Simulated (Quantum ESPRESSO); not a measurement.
# Atoms in CdF₂

CdF₂, cubic, space group Fm3̄m (No. 225), with a = 5.476 Å. This is the relaxed structure, by PBE in Quantum ESPRESSO.

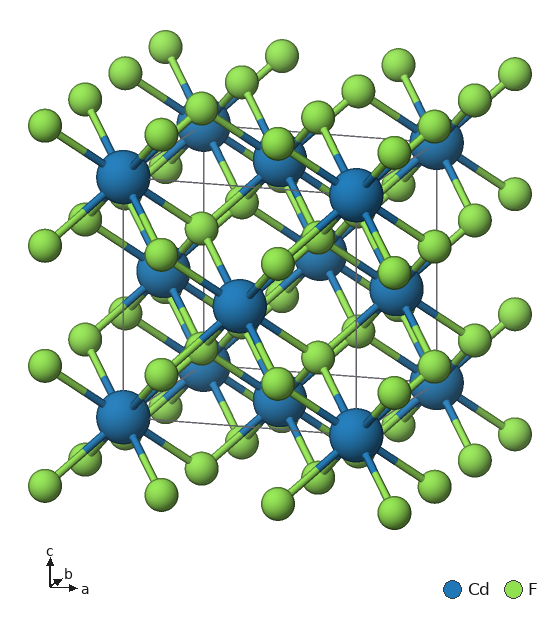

The frame is the conventional cell. Atoms beyond the cell are drawn where they complete the neighbours of those inside.

## Exercises

1. By how many F atoms is Cd surrounded, and in which shape?
2. And seen from F: to which atoms is it bound?
3. Which formula do these two numbers give?

## Answers

1. Eight F, at the corners of a regular cube, 2.37 Å away.
2. To four Cd.
3. Each Cd has 8 bonds to F and each F has 4 to Cd, so there are 8/4 = 2 F for each Cd: CdF₂.

Cost of the run (Quantum ESPRESSO's pw.x, cell relaxation, PBE, CdF2, 3 atoms, k-mesh 6×6×6, cutoff 1387.8 eV): 29 s of wall time on 4 MPI ranks of Intel Xeon at 2.30GHz, shared host.

[This study's Quantum ESPRESSO runs used version 7.5.]
